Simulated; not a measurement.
# C2H6BO radical: single points with varied inputs

How do the results and run time of C2H6BO radical respond when the settings are drawn wide?

Program: an electronic-structure code, Gaussian basis. Level of theory: the settings change from run to run. These are calculated values, not measurements.

### 1 The molecule

The structure was relaxed beforehand with PBE0-D4 in a triple-zeta def2 set.

SMILES `C[B]OC`, 10 atoms, charge 0, spin multiplicity 2.

Atoms are counted from 1 here; the program's logs count them from 0.

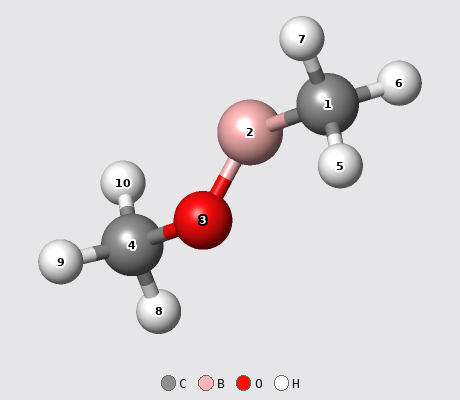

The geometry (carbon grey, boron pink, oxygen red, hydrogen white); atoms are numbered from 1 in the order of the file.

Geometry (Å):

```
C    -0.9863    1.3533   -0.9671
B    -0.3107    0.5100    0.1545
O     0.3841   -0.6032   -0.0713
C     0.9984   -1.3610    0.9566
H    -0.8464    0.9136   -1.9606
H    -2.0575    1.4579   -0.7730
H    -0.5794    2.3688   -0.9702
H     0.5931   -2.3739    0.9329
H     2.0719   -1.4035    0.7651
H     0.8159   -0.9132    1.9361
```

### 2 wB97M-V/aug-cc-pVTZ

Set apart from the defaults: charge +1, multiplicity 1, unrestricted orbitals.

File in.yaml:

```yaml
crystal:
  periodic: [false, false, false]
  atoms:
    - {symbol: C, position_ang: [-0.986329, 1.353279, -0.967062]}
    - {symbol: B, position_ang: [-0.310665, 0.509961, 0.154487]}
    - {symbol: O, position_ang: [0.384077, -0.603204, -0.071325]}
    - {symbol: C, position_ang: [0.998431, -1.361014, 0.956630]}
    - {symbol: H, position_ang: [-0.846369, 0.913632, -1.960635]}
    - {symbol: H, position_ang: [-2.057528, 1.457925, -0.773036]}
    - {symbol: H, position_ang: [-0.579358, 2.368840, -0.970207]}
    - {symbol: H, position_ang: [0.593056, -2.373914, 0.932898]}
    - {symbol: H, position_ang: [2.071942, -1.403488, 0.765070]}
    - {symbol: H, position_ang: [0.815944, -0.913216, 1.936081]}
basis:
  gaussian: {orbitals: aug-cc-pVTZ}
total_charge: 1
magnetization: {spin_polarized: true, initial_magnetization: 0}
hamiltonian: {xc: {name: wB97M-V}}
output: {forces: true}
```

Started as:

```sh
$ dft run in.yaml --threads 4 --pin off --events-out ev --progress --plain --max-ram 10444MiB
```

What it wrote (excerpt; [...] marks lines left out):

```text
Functional definition: wB97M-V
  name "wB97M-V"
  cite "Mardirossian & Head-Gordon, J. Chem. Phys. 144, 214110 (2016) doi:10.1063/1.4952647"
  cite "Becke, J. Chem. Phys. 107, 8554 (1997) doi:10.1063/1.475007"
  cite "Vydrov & Van Voorhis, J. Chem. Phys. 133, 244103 (2010) doi:10.1063/1.3521275"
  # Of w^i u^j: cxij and so on, Table III.
[...]
  gx(w, u) = 1 - cx + cx01*u + cx10*w
  gss(w, u) = css00 + css04*u^4 + css10*w + css20*w^2 + css43*w^4*u^3
  gos(w, u) = cos00 + cos10*w + (cos20 + cos21*u)*w^2 + (cos60 + cos61*u)*w^6
[...]
      + integral(e_c_pw_mod_opposite_spin*gos(b97_w_opposite, b97_u_opposite)) + vv10(b, c)
1232 factors; their error is unknown
512 factors; integrals over basis functions are off by at most 2.0e-5 eV
[...]
mean field -4886.57763981 eV, -179.5784160216 hartree, gradient 6.1e-5 eV, S^2 0.000000; 0 other end points of the search recorded, 0 dependent functions left out
[...]
reference -4886.57769546 eV, -179.5784180667 hartree; 15, 15 occupied and 307, 307 virtual orbitals, 1232 factors
Total energy: -4886.57769546 eV, -179.5784180667 hartree
Atom 0 at    -0.986329     1.353279    -0.967062 Å, force    -0.804703     1.582333     1.664755 eV/Å
Atom 1 at    -0.310665     0.509961     0.154487 Å, force     1.697061    -3.583939    -5.237243 eV/Å
Atom 2 at     0.384077    -0.603204    -0.071325 Å, force    -2.320068     3.942428     2.000270 eV/Å
Atom 3 at     0.998431    -1.361014     0.956630 Å, force     1.212891    -1.601859     1.448696 eV/Å
Atom 4 at    -0.846369     0.913632    -1.960635 Å, force     0.372654    -0.504423     0.514300 eV/Å
Atom 5 at    -2.057528     1.457925    -0.773036 Å, force     0.043092     0.051535    -0.074570 eV/Å
Atom 6 at    -0.579358     2.368840    -0.970207 Å, force    -0.073403    -0.029243    -0.042270 eV/Å
Atom 7 at     0.593056    -2.373914     0.932898 Å, force     0.009047     0.237397    -0.062751 eV/Å
Atom 8 at     2.071942    -1.403488     0.765070 Å, force    -0.229049     0.080270    -0.037549 eV/Å
Atom 9 at     0.815944    -0.913216     1.936081 Å, force     0.092477    -0.174498    -0.173639 eV/Å
Dipole moment:    -0.178768     0.330509     0.290204 e Å
```

It took 16 s on 4 threads of Arm Neoverse V2, shared host; peak memory 1.5 GiB.

Largest force 6.569 eV/Å, ⟨S²⟩ 0.000.

### 3 PBE-QIDH/aug-cc-pVDZ

Options: atoms shaken by 0.03 Å.

File in.yaml:

```yaml
crystal:
  periodic: [false, false, false]
  atoms:
    - {symbol: C, position_ang: [-0.921935, 1.350045, -0.931488]}
    - {symbol: B, position_ang: [-0.302235, 0.497801, 0.157133]}
    - {symbol: O, position_ang: [0.382173, -0.596002, -0.102633]}
    - {symbol: C, position_ang: [1.020541, -1.375676, 0.978021]}
    - {symbol: H, position_ang: [-0.905518, 0.868230, -1.963659]}
    - {symbol: H, position_ang: [-2.057566, 1.451901, -0.775263]}
    - {symbol: H, position_ang: [-0.597707, 2.388909, -1.001802]}
    - {symbol: H, position_ang: [0.606731, -2.337229, 0.926647]}
    - {symbol: H, position_ang: [2.086656, -1.408787, 0.804284]}
    - {symbol: H, position_ang: [0.826082, -0.920094, 1.954781]}
basis:
  gaussian: {orbitals: aug-cc-pVDZ}
magnetization: {spin_polarized: true, initial_magnetization: 1}
hamiltonian: {xc: {name: PBE-QIDH}}
output: {forces: true}
```

Same command.

What it wrote (excerpt; [...] marks lines left out):

```text
Functional definition: PBE-QIDH
  name "PBE-QIDH"
  cite "Brémond, Sancho-García, Pérez-Jiménez & Adamo, J. Chem. Phys. 141, 031101 (2014) doi:10.1063/1.4890314"
  cite "Perdew, Burke & Ernzerhof, Phys. Rev. Lett. 77, 3865 (1996) doi:10.1103/PhysRevLett.77.3865"
[...]
1427 factors; integrals over basis functions are off by at most 9.2e-4 eV
[...]
mean field -4881.26698305 eV, -179.3832529856 hartree, gradient 4.2e-6 eV, S^2 0.753104; 0 other end points of the search recorded, 0 dependent functions left out
4 core orbitals not correlated: weight in the atoms' cores, before any rotation towards them, 1.000 or more for the frozen orbitals, at most 0.000 for the correlated occupied ones
reference -4881.26700734 eV, -179.3832538783 hartree; 12, 11 occupied and 130, 131 virtual orbitals, 1427 factors
second order -17.32824828 eV of doubles, -0.00000000 eV of singles
[...]
Atom 0 at    -0.921935     1.350045    -0.931488 Å, force    -2.905814     0.202683    -2.102336 eV/Å
Atom 1 at    -0.302235     0.497801     0.157133 Å, force     0.113324     0.414087     0.938909 eV/Å
Atom 2 at     0.382173    -0.596002    -0.102633 Å, force     1.357930    -1.645325     0.940519 eV/Å
Atom 3 at     1.020541    -1.375676     0.978021 Å, force    -0.420891     2.127275    -0.649877 eV/Å
Atom 4 at    -0.905518     0.868230    -1.963659 Å, force     0.469651     0.507210     1.019345 eV/Å
Atom 5 at    -2.057566     1.451901    -0.775263 Å, force     1.412513    -0.126811     0.187832 eV/Å
Atom 6 at    -0.597707     2.388909    -1.001802 Å, force     0.330080     0.040317     0.072778 eV/Å
Atom 7 at     0.606731    -2.337229     0.926647 Å, force    -0.626518    -1.636401    -0.027541 eV/Å
Atom 8 at     2.086656    -1.408787     0.804284 Å, force     0.372171     0.057944    -0.256447 eV/Å
Atom 9 at     0.826082    -0.920094     1.954781 Å, force    -0.102445     0.059020    -0.123181 eV/Å
Dipole moment:     0.126632    -0.187014     0.102175 e Å
```

Run time: 8 s. Hardware: 4 threads of Arm Neoverse V2, shared host; peak memory 0.84 GiB.

Largest force 3.592 eV/Å, dipole 1.19 D, ⟨S²⟩ 0.753.

### 4 PBE/def2-SVP

Options: restricted open-shell orbitals, relativity set to scalar.

File in.yaml:

```yaml
crystal:
  periodic: [false, false, false]
  atoms:
    - {symbol: C, position_ang: [-0.986329, 1.353279, -0.967062]}
    - {symbol: B, position_ang: [-0.310665, 0.509961, 0.154487]}
    - {symbol: O, position_ang: [0.384077, -0.603204, -0.071325]}
    - {symbol: C, position_ang: [0.998431, -1.361014, 0.956630]}
    - {symbol: H, position_ang: [-0.846369, 0.913632, -1.960635]}
    - {symbol: H, position_ang: [-2.057528, 1.457925, -0.773036]}
    - {symbol: H, position_ang: [-0.579358, 2.368840, -0.970207]}
    - {symbol: H, position_ang: [0.593056, -2.373914, 0.932898]}
    - {symbol: H, position_ang: [2.071942, -1.403488, 0.765070]}
    - {symbol: H, position_ang: [0.815944, -0.913216, 1.936081]}
basis:
  gaussian: {orbitals: def2-SVP}
magnetization: {spin_polarized: false, initial_magnetization: 1}
hamiltonian: {xc: {name: PBE}, pseudopotentials: {relativity: scalar}}
output: {forces: true}
```

Same command.

What it wrote (excerpt; [...] marks lines left out):

```text
Functional definition: PBE
  name "PBE"
  cite "Perdew, Burke & Ernzerhof, Phys. Rev. Lett. 77, 3865 (1996) doi:10.1103/PhysRevLett.77.3865"
  parent pbe
[...]
961 factors; their error is unknown
[...]
mean field -4886.48610240 eV, -179.5750520838 hartree, gradient 3.0e-5 eV, S^2 0.750000; 0 other end points of the search recorded, 0 dependent functions left out
[...]
reference -4886.48613796 eV, -179.5750533908 hartree; 16, 15 occupied and 70, 71 virtual orbitals, 961 factors
Total energy: -4886.48613796 eV, -179.5750533908 hartree
Relativity: scalar
Atom 0 at    -0.986329     1.353279    -0.967062 Å, force     0.147980    -0.195549     0.210958 eV/Å
Atom 1 at    -0.310665     0.509961     0.154487 Å, force    -0.183558     0.320527     0.201224 eV/Å
Atom 2 at     0.384077    -0.603204    -0.071325 Å, force     0.098890    -0.204934    -0.287229 eV/Å
Atom 3 at     0.998431    -1.361014     0.956630 Å, force    -0.129544     0.156539    -0.222966 eV/Å
Atom 4 at    -0.846369     0.913632    -1.960635 Å, force     0.068850    -0.219128    -0.506419 eV/Å
Atom 5 at    -2.057528     1.457925    -0.773036 Å, force    -0.535530     0.062675     0.099951 eV/Å
Atom 6 at    -0.579358     2.368840    -0.970207 Å, force     0.193315     0.510116     0.002969 eV/Å
Atom 7 at     0.593056    -2.373914     0.932898 Å, force    -0.179313    -0.573326     0.015592 eV/Å
Atom 8 at     2.071942    -1.403488     0.765070 Å, force     0.592546    -0.066803    -0.072427 eV/Å
Atom 9 at     0.815944    -0.913216     1.936081 Å, force    -0.073637     0.209882     0.558347 eV/Å
Dipole moment:     0.126824    -0.183828     0.045879 e Å
```

It took 0.85 s on 4 threads of Arm Neoverse V2, shared host.

Largest force 0.601 eV/Å, dipole 1.10 D.

### 5 B97M-V/aug-pcseg-2

Edit in.yaml of step 4 so:

```diff
@@ -14,5 +14,4 @@
 basis:
-  gaussian: {orbitals: def2-SVP}
-magnetization: {spin_polarized: false, initial_magnetization: 1}
-hamiltonian: {xc: {name: PBE}, pseudopotentials: {relativity: scalar}}
-output: {forces: true}
+  gaussian: {orbitals: aug-pcseg-2}
+magnetization: {spin_polarized: true, initial_magnetization: 1}
+hamiltonian: {xc: {name: B97M-V}}
```

Same command.

What it wrote (excerpt; [...] marks lines left out):

```text
Functional definition: B97M-V
  name "B97M-V"
  cite "Mardirossian & Head-Gordon, J. Chem. Phys. 142, 074111 (2015) doi:10.1063/1.4907719"
  cite "Becke, J. Chem. Phys. 107, 8554 (1997) doi:10.1063/1.475007"
  cite "Vydrov & Van Voorhis, J. Chem. Phys. 133, 244103 (2010) doi:10.1063/1.3521275"
  # Of w^i u^j: cxij and so on, Table III.
[...]
  gx(w, u) = cx00 + cx01*u + cx02*u^2 + (cx10 + cx11*u)*w
  gss(w, u) = css00 + css02*u^2 + css10*w + (css32*w^3 + css42*w^4)*u^2
  gos(w, u) = cos00 + cos01*u + cos03*u^3 + cos10*w + cos32*w^3*u^2
[...]
      + integral(e_c_pw_mod_opposite_spin*gos(b97_w_opposite, b97_u_opposite)) + vv10(b, c)
1167 factors; their error is unknown
[...]
mean field -4895.84132784 eV, -179.9188502777 hartree, gradient 4.3e-5 eV, S^2 0.753426; 0 other end points of the search recorded, 0 dependent functions left out
reference -4895.84146087 eV, -179.9188551665 hartree; 16, 15 occupied and 306, 307 virtual orbitals, 1167 factors
Total energy: -4895.84146087 eV, -179.9188551665 hartree
```

Wall time 13 s (4 threads of Arm Neoverse V2, shared host); peak memory 0.68 GiB.

⟨S²⟩ 0.753.

(Part 1 of 2 ends here.)
